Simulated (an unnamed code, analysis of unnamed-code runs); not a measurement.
**Migration in AlGaN2 (P3m1): V_Al hop (3.1 Å), charge −3**

How high is the barrier when Al changes place in AlGaN2 (P3m1)? The case: V_Al hop (3.1 Å), charge −3, in a cell of 72 host atoms with 1 Al taken out.

Program: the unnamed code. Level of theory: plane-wave PAW DFT, PBEsol; nudged elastic band between two relaxed defect structures at fixed charge in a uniform background. Results are calculated unless marked as measured.

## (1) Set-up

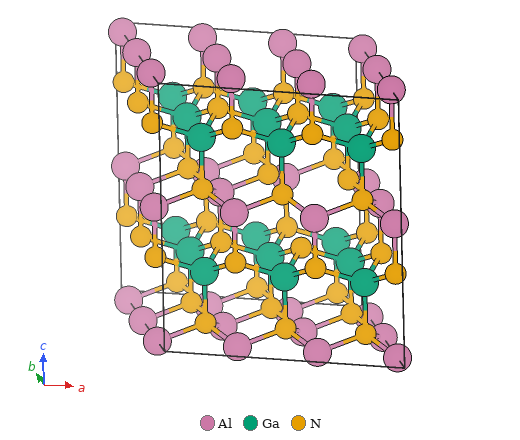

The starting structure, seen slightly off an axis (aluminium pink, gallium teal, nitrogen orange). Some periodic images of atoms are drawn too.

The cell holds 71 atoms: 17 Al, 18 Ga and 36 N. Its edges and angles: a = 9.440 Å, b = 9.440 Å, c = 10.193 Å, α = 90.0°, β = 90.0°, γ = 120.0°. It derives from AlGaN2 (space group P3m1). Nearest the centre at fractional (0.500, 0.667, 0.500): N47 at 1.08 Å, Al41 at 1.57 Å, N67 at 2.46 Å, N44 at 2.46 Å, N39 at 2.47 Å, N15 at 2.47 Å, Ga46 at 2.69 Å, Ga42 at 2.72 Å. The cell carries charge −3.

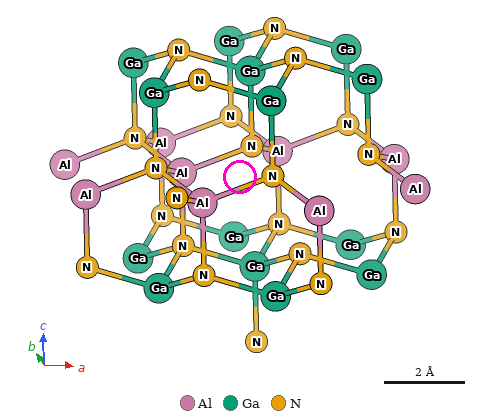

The atoms within 5 Å of the centre. A ring marks the middle of the ideal hop wherever no atom is near it.

Structure file:

```xyz
71
Lattice="9.4401 0.0000 0.0000 -4.7200 8.1753 0.0000 0.0000 0.0000 10.1926" Properties=species:S:1:pos:R:3 pbc="T T T"
Al    0.0000    0.0000    5.0939
Ga    1.5733    0.9084    2.5339
N     1.5733    0.9084    0.5736
N     0.0000    0.0000    3.1959
Al    0.0000    0.0000   10.1902
Ga    1.5733    0.9084    7.6302
N     1.5733    0.9084    5.6700
N     0.0000    0.0000    8.2923
Al   -1.5733    2.7251    5.0939
Ga    0.0000    3.6335    2.5339
N     0.0000    3.6335    0.5736
N    -1.5733    2.7251    3.1959
Al   -1.5733    2.7251   10.1902
Ga    0.0000    3.6335    7.6302
N     0.0000    3.6335    5.6700
N    -1.5733    2.7251    8.2923
Al   -3.1467    5.4502    5.0939
Ga   -1.5733    6.3586    2.5339
N    -1.5733    6.3586    0.5736
N    -3.1467    5.4502    3.1959
Al   -3.1467    5.4502   10.1902
Ga   -1.5733    6.3586    7.6302
N    -1.5733    6.3586    5.6700
N    -3.1467    5.4502    8.2923
Al    3.1467    0.0000    5.0939
Ga    4.7200    0.9084    2.5339
N     4.7200    0.9084    0.5736
N     3.1467    0.0000    3.1959
Al    3.1467    0.0000   10.1902
Ga    4.7200    0.9084    7.6302
N     4.7200    0.9084    5.6700
N     3.1467    0.0000    8.2923
Al    1.5733    2.7251    5.0939
Ga    3.1467    3.6335    2.5339
N     3.1467    3.6335    0.5736
N     1.5733    2.7251    3.1959
Al    1.5733    2.7251   10.1902
Ga    3.1467    3.6335    7.6302
N     3.1467    3.6335    5.6700
N     1.5733    2.7251    8.2923
Al    0.0000    5.4502    5.0939
Ga    1.5733    6.3586    2.5339
N     1.5733    6.3586    0.5736
N     0.0000    5.4502    3.1959
Al    0.0000    5.4502   10.1902
Ga    1.5733    6.3586    7.6302
N     1.5733    6.3586    5.6700
N     0.0000    5.4502    8.2923
Al    6.2934    0.0000    5.0939
Ga    7.8667    0.9084    2.5339
N     7.8667    0.9084    0.5736
N     6.2934    0.0000    3.1959
Al    6.2934    0.0000   10.1902
Ga    7.8667    0.9084    7.6302
N     7.8667    0.9084    5.6700
N     6.2934    0.0000    8.2923
Al    4.7200    2.7251    5.0939
Ga    6.2934    3.6335    2.5339
N     6.2934    3.6335    0.5736
N     4.7200    2.7251    3.1959
Al    4.7200    2.7251   10.1902
Ga    6.2934    3.6335    7.6302
N     6.2934    3.6335    5.6700
N     4.7200    2.7251    8.2923
Ga    4.7200    6.3586    2.5339
N     4.7200    6.3586    0.5736
N     3.1467    5.4502    3.1959
Al    3.1467    5.4502   10.1902
Ga    4.7200    6.3586    7.6302
N     4.7200    6.3586    5.6700
N     3.1467    5.4502    8.2923
```

The cell's shortest repeat is 9.4 Å.

## (2) Relaxation of the start point, charge −3

The ends come first: from an unrelaxed start the top is counted from too high an energy, and the barrier comes out too low. Small random displacements break the symmetry of the ideal sites, so that the defect can distort if it gains by it. The charge of −3 is set by the electron count, and a uniform background keeps the cell neutral.

qm3.start/input.yaml reads:

```yaml
crystal:
  lattice:
    - [9.44005648, 0.0, 0.0]
    - [-4.72002824, 8.17532872, 0.0]
    - [0.0, 0.0, 10.19263602]
  atoms:
    - { symbol: Al, position: [0.0, 0.0, 0.49976451] }
    - { symbol: Ga, position: [0.22222222, 0.11111111, 0.24860215] }
    - { symbol: "N", position: [0.22222222, 0.11111111, 0.05627952] }
    - { symbol: "N", position: [0.0, 0.0, 0.31355382] }
    - { symbol: Al, position: [0.0, 0.0, 0.99976451] }
    - { symbol: Ga, position: [0.22222222, 0.11111111, 0.74860215] }
    - { symbol: "N", position: [0.22222222, 0.11111111, 0.55627952] }
    - { symbol: "N", position: [0.0, 0.0, 0.81355382] }
    - { symbol: Al, position: [0.0, 0.33333333, 0.49976451] }
    - { symbol: Ga, position: [0.22222222, 0.44444444, 0.24860215] }
    - { symbol: "N", position: [0.22222222, 0.44444444, 0.05627952] }
    - { symbol: "N", position: [0.0, 0.33333333, 0.31355382] }
    - { symbol: Al, position: [0.0, 0.33333333, 0.99976451] }
    - { symbol: Ga, position: [0.22222222, 0.44444444, 0.74860215] }
    - { symbol: "N", position: [0.22222222, 0.44444444, 0.55627952] }
    - { symbol: "N", position: [0.0, 0.33333333, 0.81355382] }
    - { symbol: Al, position: [0.0, 0.66666667, 0.49976451] }
    - { symbol: Ga, position: [0.22222222, 0.77777778, 0.24860215] }
    - { symbol: "N", position: [0.22222222, 0.77777778, 0.05627952] }
    - { symbol: "N", position: [0.0, 0.66666667, 0.31355382] }
    - { symbol: Al, position: [0.0, 0.66666667, 0.99976451] }
    - { symbol: Ga, position: [0.22222222, 0.77777778, 0.74860215] }
    - { symbol: "N", position: [0.22222222, 0.77777778, 0.55627952] }
    - { symbol: "N", position: [0.0, 0.66666667, 0.81355382] }
    - { symbol: Al, position: [0.33333333, 0.0, 0.49976451] }
    - { symbol: Ga, position: [0.55555556, 0.11111111, 0.24860215] }
    - { symbol: "N", position: [0.55555556, 0.11111111, 0.05627952] }
    - { symbol: "N", position: [0.33333333, 0.0, 0.31355382] }
    - { symbol: Al, position: [0.33333333, 0.0, 0.99976451] }
    - { symbol: Ga, position: [0.55555556, 0.11111111, 0.74860215] }
    - { symbol: "N", position: [0.55555556, 0.11111111, 0.55627952] }
    - { symbol: "N", position: [0.33333333, 0.0, 0.81355382] }
    - { symbol: Al, position: [0.33333333, 0.33333333, 0.49976451] }
    - { symbol: Ga, position: [0.55555556, 0.44444444, 0.24860215] }
    - { symbol: "N", position: [0.55555556, 0.44444444, 0.05627952] }
    - { symbol: "N", position: [0.33333333, 0.33333333, 0.31355382] }
    - { symbol: Al, position: [0.33333333, 0.33333333, 0.99976451] }
    - { symbol: Ga, position: [0.55555556, 0.44444444, 0.74860215] }
    - { symbol: "N", position: [0.55555556, 0.44444444, 0.55627952] }
    - { symbol: "N", position: [0.33333333, 0.33333333, 0.81355382] }
    - { symbol: Al, position: [0.33333333, 0.66666667, 0.49976451] }
    - { symbol: Ga, position: [0.55555556, 0.77777778, 0.24860215] }
    - { symbol: "N", position: [0.55555556, 0.77777778, 0.05627952] }
    - { symbol: "N", position: [0.33333333, 0.66666667, 0.31355382] }
    - { symbol: Al, position: [0.33333333, 0.66666667, 0.99976451] }
    - { symbol: Ga, position: [0.55555556, 0.77777778, 0.74860215] }
    - { symbol: "N", position: [0.55555556, 0.77777778, 0.55627952] }
    - { symbol: "N", position: [0.33333333, 0.66666667, 0.81355382] }
    - { symbol: Al, position: [0.66666667, 0.0, 0.49976451] }
    - { symbol: Ga, position: [0.88888889, 0.11111111, 0.24860215] }
    - { symbol: "N", position: [0.88888889, 0.11111111, 0.05627952] }
    - { symbol: "N", position: [0.66666667, 0.0, 0.31355382] }
    - { symbol: Al, position: [0.66666667, 0.0, 0.99976451] }
    - { symbol: Ga, position: [0.88888889, 0.11111111, 0.74860215] }
    - { symbol: "N", position: [0.88888889, 0.11111111, 0.55627952] }
    - { symbol: "N", position: [0.66666667, 0.0, 0.81355382] }
    - { symbol: Al, position: [0.66666667, 0.33333333, 0.49976451] }
    - { symbol: Ga, position: [0.88888889, 0.44444444, 0.24860215] }
    - { symbol: "N", position: [0.88888889, 0.44444444, 0.05627952] }
    - { symbol: "N", position: [0.66666667, 0.33333333, 0.31355382] }
    - { symbol: Al, position: [0.66666667, 0.33333333, 0.99976451] }
    - { symbol: Ga, position: [0.88888889, 0.44444444, 0.74860215] }
    - { symbol: "N", position: [0.88888889, 0.44444444, 0.55627952] }
    - { symbol: "N", position: [0.66666667, 0.33333333, 0.81355382] }
    - { symbol: Ga, position: [0.88888889, 0.77777778, 0.24860215] }
    - { symbol: "N", position: [0.88888889, 0.77777778, 0.05627952] }
    - { symbol: "N", position: [0.66666667, 0.66666667, 0.31355382] }
    - { symbol: Al, position: [0.66666667, 0.66666667, 0.99976451] }
    - { symbol: Ga, position: [0.88888889, 0.77777778, 0.74860215] }
    - { symbol: "N", position: [0.88888889, 0.77777778, 0.55627952] }
    - { symbol: "N", position: [0.66666667, 0.66666667, 0.81355382] }
total_charge: -3
basis:
  ecutwfc: 420
  xc_grid: 2
hamiltonian:
  xc: pbesol
kpoints:
  mp_grid: { grid: [1, 1, 1], shift: [0.25, 0.25, 0.25] }
scf:
  occupations: { method: fixed }
  max_iter: 120
output:
  forces: true
relax:
  f_tol: 0.02
  max_steps: 70
  random_displacement: { amplitude: 0.03, seed: 4351 }
```

Run with:

```console
> dft run input.yaml --threads 4 --pin off --max-ram 14131MiB --backend cpu --events-out ev --progress --plain --runs-dir out
```

Numbers of over 12 decimals in the logs are rounded to 6 here.

The log of the run:

```text
[... repeated set-up lines and file paths are left out, and long positions are rounded to six places ...]
The last accepted step is kept in <dir> (removed where the run ends without a failure and the disk answers)
Engine: dft, aarch64-unknown-linux-gnu
Pseudopotentials: kind: paw
Pseudopotential: Al, paw, valence charge 3, recommended cutoff 420 eV (normal), Al.paw
Pseudopotential: Ga, paw, valence charge 13, recommended cutoff 420 eV (normal), Ga.paw
Pseudopotential: N, paw, valence charge 5, recommended cutoff 420 eV (normal), N.paw
Functional definition: PBEsol
  exchange = pbesol_x
  correlation = pbesol_c
Crystal: 71 atoms, lattice volume = 786.622 Å³
Basis set: ecut = 420 eV, 15335 PW (Γ), exchange–correlation on 128×128×144 points (8 copies of the dense FFT grid, shifted against one another)
Bands: 305, of which v1, the nominal top of the filled ones, is band 234 counted from 1 (233 counted from 0)
Symmetry: 1 space group operations
k-points: 1
Non-local potential: Al, projectors of the file, l = 0: 2, l = 1: 2, l = 2: 1
Non-local potential: Ga, projectors of the file, l = 0: 2, l = 1: 2, l = 2: 3, l = 3: 1
Non-local potential: N, projectors of the file, l = 0: 2, l = 1: 2, l = 2: 1
PAW form: soft (Blöchl's): semilocal exchange-correlation on the pseudo side does not see the compensation charge
PAW frozen core: Al, regenerated for the run's functional, and the local potential with it (the file was generated under x = pbe(κ = 0.804, μ = 0.219515), c = pbe(β = 0.066725))
PAW frozen core: Ga, regenerated for the run's functional, and the local potential with it (the file was generated under x = pbe(κ = 0.804, μ = 0.219515), c = pbe(β = 0.066725))
PAW frozen core: N, regenerated for the run's functional, and the local potential with it (the file was generated under x = pbe(κ = 0.804, μ = 0.219515), c = pbe(β = 0.066725))
PAW one-centre angular grid: Al, 110 points (default); XC on 64 Gauss nodes
PAW one-centre angular grid: Ga, 590 points (default); XC on 64 Gauss nodes
PAW one-centre angular grid: N, 110 points (default); XC on 64 Gauss nodes
Initial density: superposition of atomic densities (neutral atoms scaled as one to the charged cell's electrons: chi_scale 0, normalization atom), corrected by the library's trained network
Initial wavefunctions: pseudopotential atomic-orbital guess
Functional: x = pbesol(κ = 0.804, μ = 0.123457), c = pbesol(β = 0.046)
SCF iter   1: F=—  HF=-89959.110087 eV  |F-HF|=—  |Δ(HF+E_count)|=         —  Δρ=3.31e-2  dr2=8.60e0  ethr=1.77e-3  ⟨swp⟩=5.0  Hψ=1009  notcnv=0  defer=68
preconditioner: auto → Resta (q_TF=auto, 2.502 Å⁻¹)  ε∞=4.6  [insulator: Δε(μ)=3.379 eV  Ē_g=15.039 eV  n_scr=212 (ndim 8)  ℏωp=28.6 eV  f_vac=0.001  ε∞_Penn≈4.6]
SCF iter   2: F=—  HF=-89956.689434 eV  |F-HF|=—  |Δ(HF+E_count)|=    2.42e0  Δρ=1.06e-2  dr2=9.60e-1  ethr=1.77e-3  ⟨swp⟩=2.0  Hψ=517  notcnv=0  defer=68
SCF iter   3: F=—  HF=-89956.317174 eV  |F-HF|=—  |Δ(HF+E_count)|=   3.72e-1  Δρ=4.86e-3  dr2=3.52e-1  ethr=2.05e-4  ⟨swp⟩=2.0  Hψ=516  notcnv=0  defer=68
automatic band count: iteration 3 solves 304 bands in place of 305: the levels show a gap, and the empty bands left out lie too high to hold charge; the band table lists the bands solved (type scf.n_extra_bands for more)
SCF iter   4: F=—  HF=-89956.217503 eV  |F-HF|=—  |Δ(HF+E_count)|=   9.97e-2  Δρ=1.91e-3  dr2=3.85e-2  ethr=7.53e-5  ⟨swp⟩=2.0  Hψ=442  notcnv=0  defer=68
SCF iter   5: F=—  HF=-89956.213729 eV  |F-HF|=—  |Δ(HF+E_count)|=   3.77e-3  Δρ=1.04e-3  dr2=8.23e-3  ethr=8.24e-6  ⟨swp⟩=2.0  Hψ=511  notcnv=0  defer=68
SCF iter   6: F=—  HF=-89956.212616 eV  |F-HF|=—  |Δ(HF+E_count)|=   1.11e-3  Δρ=4.74e-4  dr2=1.99e-3  ethr=1.76e-6  ⟨swp⟩=2.0  Hψ=444  notcnv=0  defer=68
SCF iter   7: F=—  HF=-89956.212089 eV  |F-HF|=—  |Δ(HF+E_count)|=   5.27e-4  Δρ=1.12e-4  dr2=1.12e-4  ethr=4.26e-7  ⟨swp⟩=3.0  Hψ=458  notcnv=0  defer=68
SCF iter   8: F=—  HF=-89956.212168 eV  |F-HF|=—  |Δ(HF+E_count)|=   7.96e-5  Δρ=5.06e-5  dr2=1.93e-5  ethr=2.40e-8  ⟨swp⟩=2.0  Hψ=467  notcnv=0  defer=68
SCF iter   9: F=-89956.212166 eV  HF=-89956.212169 eV  |F-HF|=3.24e-6  |Δ(HF+E_count)|=   7.31e-7  Δρ=2.27e-5  dr2=4.16e-6  ethr=2.14e-9  ⟨swp⟩=4.0  Hψ=888  notcnv=0
SCF 1 converged in 9 iterations: F = -89956.212166 eV  dr2 = 4.16e-6
  greatest PAW one-centre occupation: 0.996 electrons in one spin orbital (limit 2), on the Ga atom at site 64 (counted from 0), in its partial waves of l = 2
relax step   1: F+E_penalty+E_count = -89956.21216574 eV  Δ(F+E_penalty+E_count) = +0.000e0 eV  max|allowed force component| = 2.483e0 eV/Å  Δτ_max = 0.0000 Å  (9 SCF iters, dr2 threshold 1.00e-5 eV, accepted)
[... the SCF cycles and remarks between the steps are left out from here to the last step ...]
relax step   2: F+E_penalty+E_count = -89958.09838793 eV  Δ(F+E_penalty+E_count) = -1.886e0 eV  max|allowed force component| = 1.306e0 eV/Å  Δτ_max = 0.1099 Å  (6 SCF iters, dr2 threshold 1.00e-4 eV, accepted)
relax step   3: F+E_penalty+E_count = -89958.63382473 eV  Δ(F+E_penalty+E_count) = -5.354e-1 eV  max|allowed force component| = 3.427e-1 eV/Å  Δτ_max = 0.2000 Å  (6 SCF iters, dr2 threshold 1.00e-4 eV, accepted)
relax step   4: F+E_penalty+E_count = -89958.62942201 eV  Δ(F+E_penalty+E_count) = +4.403e-3 eV  max|allowed force component| = 7.898e-1 eV/Å  Δτ_max = 0.0598 Å  (6 SCF iters, dr2 threshold 8.09e-6 eV, rejected (line search))
relax step   5: F+E_penalty+E_count = -89958.69427764 eV  Δ(F+E_penalty+E_count) = -6.045e-2 eV  max|allowed force component| = 1.872e-1 eV/Å  Δτ_max = 0.0292 Å  (8 SCF iters, accepted)
relax step   6: F+E_penalty+E_count = -89958.72490887 eV  Δ(F+E_penalty+E_count) = -3.063e-2 eV  max|allowed force component| = 2.743e-2 eV/Å  Δτ_max = 0.0562 Å  (6 SCF iters, dr2 threshold 2.41e-6 eV, accepted)
relax step   7: F+E_penalty+E_count = -89958.71083863 eV  Δ(F+E_penalty+E_count) = +1.407e-2 eV  max|allowed force component| = 1.452e-1 eV/Å  Δτ_max = 0.0393 Å  (7 SCF iters, rejected (line search))
SCF iter   1: F=—  HF=-89958.730054 eV  |F-HF|=—  |Δ(HF+E_count)|=         —  Δρ=1.60e-3  dr2=1.34e-2  ethr=2.83e-5  ⟨swp⟩=3.0  Hψ=563  notcnv=0  defer=68
automatic band count: iteration 1 solves 304 bands in place of 305: the levels show a gap, and the empty bands left out lie too high to hold charge; the band table lists the bands solved (type scf.n_extra_bands for more)
SCF iter   2: F=—  HF=-89958.727015 eV  |F-HF|=—  |Δ(HF+E_count)|=   3.04e-3  Δρ=8.51e-4  dr2=4.02e-3  ethr=2.86e-6  ⟨swp⟩=2.0  Hψ=325  notcnv=0  defer=68
SCF iter   3: F=—  HF=-89958.726010 eV  |F-HF|=—  |Δ(HF+E_count)|=   1.00e-3  Δρ=3.19e-4  dr2=8.20e-4  ethr=8.59e-7  ⟨swp⟩=2.0  Hψ=454  notcnv=0  defer=67
SCF iter   4: F=—  HF=-89958.725846 eV  |F-HF|=—  |Δ(HF+E_count)|=   1.65e-4  Δρ=6.31e-5  dr2=2.04e-5  ethr=1.75e-7  ⟨swp⟩=2.0  Hψ=454  notcnv=0  defer=66
SCF iter   5: F=—  HF=-89958.725572 eV  |F-HF|=—  |Δ(HF+E_count)|=   2.74e-4  Δρ=2.46e-5  dr2=4.30e-6  ethr=4.37e-9  ⟨swp⟩=2.0  Hψ=472  notcnv=0  defer=66
SCF iter   6: F=—  HF=-89958.725571 eV  |F-HF|=—  |Δ(HF+E_count)|=   8.68e-7  Δρ=6.58e-6  dr2=2.75e-7  ethr=9.18e-10  ⟨swp⟩=2.0  Hψ=454  notcnv=0  defer=66
SCF iter   7: F=-89958.725571 eV  HF=-89958.725571 eV  |F-HF|=2.41e-8  |Δ(HF+E_count)|=   1.27e-7  Δρ=2.29e-6  dr2=4.18e-8  ethr=2.14e-11  ⟨swp⟩=4.0  Hψ=1003  notcnv=0
SCF 8 converged in 7 iterations: F = -89958.725571 eV  dr2 = 4.18e-8
relax step   8: F+E_penalty+E_count = -89958.72557133 eV  Δ(F+E_penalty+E_count) = -6.625e-4 eV  max|allowed force component| = 4.653e-3 eV/Å  Δτ_max = 0.0064 Å  (7 SCF iters, accepted)
SCF converged after 7 iterations
Free energy (F): -89958.725571 eV
Harris-Foulkes:  -89958.725571 eV  (|F-HF|=2.41e-8)
Internal energy: -89958.725571 eV  (E = F + TS)
E sigma→0 (E₀):  -89958.725571 eV
Fermi energy:    9.221125 eV
--- Per-component energies (eV) ---
  E_band       = -144.050256
  E_kinetic    = 7308.722658
  E_local      = -46503.114052  (includes V_loc(G=0)·N_el)
  E_nonlocal   = 9561.354015
  E_hartree    = 21059.695953
  E_xc         = -4099.477765
  E_vxc        = -4350.748736  (∫ρ·V_xc dr)
  E_paw        = -47311.120992  (= ΣΔE_a)
  E_vpaw       = -8279.657975  (= ΣTr[D̂ρ^β])
  E_aug_tail   = 0.002177  (compensation charges beyond the density's cutoff)
  E_ewald      = -29991.658088
  E_core_change = 16.870522  (= ΣΔE_core)
  E_smearing   = -0.000000  (= −TS)
  E_closure    = 0.000000  (closes the sum)
  E_deformation_potential = -51.899062  (in the stress; not in F)
  Σ components = -89958.725571   (vs F -89958.725571, Δ=0.00e0)
--- Forces (eV/Å), atoms counted from 1 ---
  atom   1  Al     0.00022138     0.00021209     0.00019317
  atom   2  Ga    -0.00029370    -0.00096589     0.00034094
  [... 12 atoms left out ...]
  atom  15  N      0.00020854     0.00022257     0.00038044
  [... 17 atoms left out ...]
  atom  33  Al    -0.00137144    -0.00048939     0.00008266
  [... 5 atoms left out ...]
  atom  39  N     -0.00123506     0.00091025     0.00125545
  [... 1 atom left out ...]
  atom  41  Al    -0.00061679     0.00187839     0.00110695
  atom  42  Ga     0.00257080    -0.00063682     0.00344347
  [... 1 atom left out ...]
  atom  44  N      0.00062309    -0.00039011    -0.00219273
  [... 1 atom left out ...]
  atom  46  Ga    -0.00280559     0.00212649     0.00313781
  atom  47  N      0.00026617     0.00082890    -0.00465385
  [... 1 atom left out ...]
  atom  49  Al    -0.00136444    -0.00203426     0.00119327
  [... 17 atoms left out ...]
  atom  67  N     -0.00066210     0.00181852    -0.00276487
  [... 4 atoms left out ...]
  max |Σ_I F_I| component: 2.97e-4 eV/Å
--- Relaxed structure (8 steps of the walk, 6 accepted, 0 SCFs on fresh bases) ---
  F+E_penalty+E_count = -89958.72557133 eV   max|allowed force component| = 4.653e-3 eV/Å
  atoms:
    - { symbol: Al, position: [-0.003717, -0.006107, 0.501313] }
    - { symbol: Ga, position: [0.221201, 0.110746, 0.249721] }
    [... 12 atoms left out ...]
    - { symbol: N, position: [0.220658, 0.443043, 0.555856] }
    [... 17 atoms left out ...]
    - { symbol: Al, position: [0.338093, 0.335691, 0.501315] }
    [... 5 atoms left out ...]
    - { symbol: N, position: [0.544017, 0.421457, 0.562305] }
    [... 1 atom left out ...]
    - { symbol: Al, position: [0.338303, 0.668299, 0.501436] }
    - { symbol: Ga, position: [0.556128, 0.775837, 0.252045] }
    [... 1 atom left out ...]
    - { symbol: N, position: [0.331542, 0.665792, 0.313282] }
    [... 1 atom left out ...]
    - { symbol: Ga, position: [0.556259, 0.775742, 0.743146] }
    - { symbol: N, position: [0.544743, 0.787273, 0.562199] }
    [... 1 atom left out ...]
    - { symbol: Al, position: [0.663696, -0.006284, 0.501428] }
    [... 17 atoms left out ...]
    - { symbol: N, position: [0.665854, 0.666148, 0.290024] }
    [... 4 atoms left out ...]
```

Run time: 92 s. Hardware: 4 threads of Arm Neoverse V1, shared host; peak memory 1.4 GiB; 5.8 min of CPU time.

Relaxation path:

| step | energy less that of the first step (eV) | largest force component (eV/Å) |
| --- | --- | --- |
| 1 | 0.0000 | 2.4827 |
| 2 | -1.8862 | 1.3055 |
| 3 | -2.4217 | 0.3427 |
| 4 | -2.4173 | 0.7898 |
| 5 | -2.4821 | 0.1872 |
| 6 | -2.5127 | 0.0274 |
| 7 | -2.4987 | 0.1452 |
| 8 | -2.5134 | 0.0047 |

Relaxation steps 4, 7 were tried and not accepted.

The atoms that moved most (Å, from the sites as typed, ahead of the random displacement, the mean shift of all atoms taken out):

| atom | dx | dy | dz | length |
| --- | --- | --- | --- | --- |
| N67 | -0.003 | 0.002 | -0.238 | 0.238 |
| N70 | 0.159 | 0.089 | 0.063 | 0.193 |
| N39 | 0.002 | -0.182 | 0.063 | 0.193 |
| N47 | -0.144 | 0.083 | 0.062 | 0.178 |
| Al68 | 0.001 | 0.000 | 0.072 | 0.072 |
| Ga38 | -0.002 | 0.028 | -0.055 | 0.062 |
| Ga69 | -0.026 | -0.013 | -0.055 | 0.062 |
| Ga46 | 0.019 | -0.011 | -0.054 | 0.058 |

Neighbours of Al41 at the end:

| atom | distance (Å) |
| --- | --- |
| N47 | 1.804 |
| N23 | 1.909 |
| N44 | 1.919 |
| N15 | 1.924 |
| Ga46 | 3.041 |
| Al49 | 3.072 |
| Ga22 | 3.091 |
| Ga42 | 3.104 |
| Ga14 | 3.105 |
| Al33 | 3.139 |
| Al25 | 3.152 |
| Ga10 | 3.154 |
| Ga18 | 3.159 |

This step gave:

```
free energy                                                                                       : -89958.7256 eV
r.m.s. move of the farther half of the atoms                                                      : 0.02353 Å
largest move from the ideal geometry of this structure, a common shift of the far atoms taken out : 0.2399 Å
```

The relaxation gained 2.513 eV and ended with a largest force component of 0.0047 eV/Å.

(Continued in part 2 of 5.)

[Logs are printed without paths, hosts, clocks, repeated set-up lines and the standing remarks that a program may print on its own settings, such as how far it seeks lower states.]

[Hosts, paths, dates, database ids (printed as entryN), source tags and the programs' standing remarks are cut or masked in the printed files.]
